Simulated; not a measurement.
# Atoms in TiPO₄

TiPO₄ (space group Cmcm, No. 63); a = 5.468 Å, b = 8.018 Å and c = 5.811 Å. This is the relaxed structure, by PBEsol.

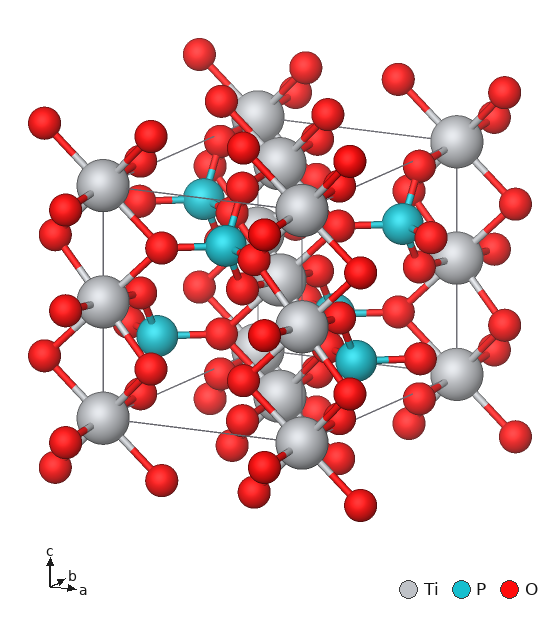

Thin lines mark the conventional cell. Atoms beyond the cell are drawn where they complete the neighbours of those inside.

## Exercises

1. How many O atoms surround each Ti, and how are they arranged?
2. How many O atoms surround each P, and how are they arranged?

## Answers

1. Six O, at the corners of a distorted octahedron, two at 1.95 Å and four at 2.08 Å.
2. Four O, at the corners of a tetrahedron, 1.53–1.57 Å away.

Cost of the run (cell relaxation, PBEsol, TiPO4, 12 atoms, k-mesh 10×10×8, cutoff 420 eV): 15 s of wall time on 1 × NVIDIA GB200 (shared by up to 2 runs) with 16 threads of Arm Neoverse V2, shared host.
